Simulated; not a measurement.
# Ge on the Zn site in ZnO: how the atoms around it move

Ge on the Zn site in ZnO, a crystal with space group P6₃mc: charge state +1, in a supercell of 72 atoms whose total spin moment was set to 1 μB. The atoms were relaxed with r²SCAN.

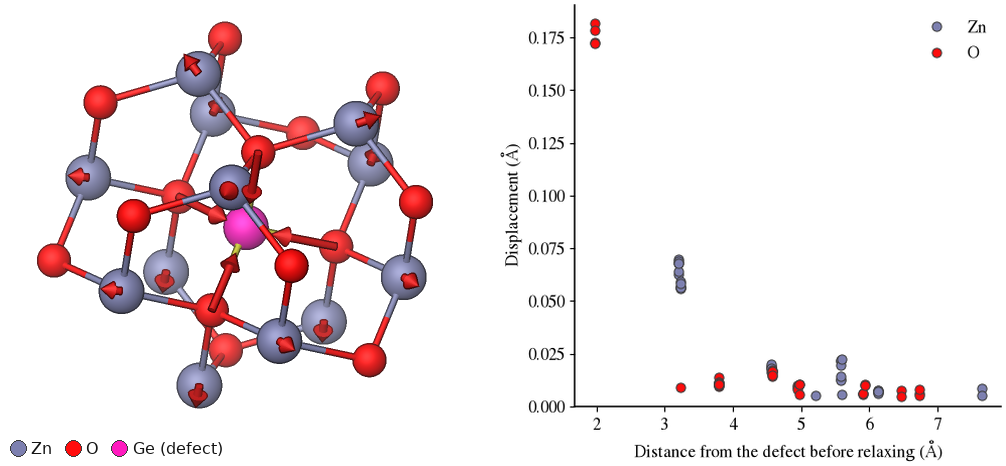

Left: the surroundings of the defect before relaxing, with arrows 8 times as long as the displacements. Right: how far each other atom moves.

The nearest neighbours of the Ge atom are four O. Their distance from it shrinks from 1.97 to 1.80 Å on average. The largest displacement of another atom is 0.18 Å; beyond 4.9 Å, half the shortest distance between a defect and its periodic image, no atom moves by more than 0.03 Å.

Run time: 9.1 min on 4 threads of Arm Neoverse V1, shared host (relaxation of atoms, r2SCAN, spin-polarised, Zn35GeO36, 72 atoms, charge +1, k-mesh 1×1×1, cutoff 500 eV).
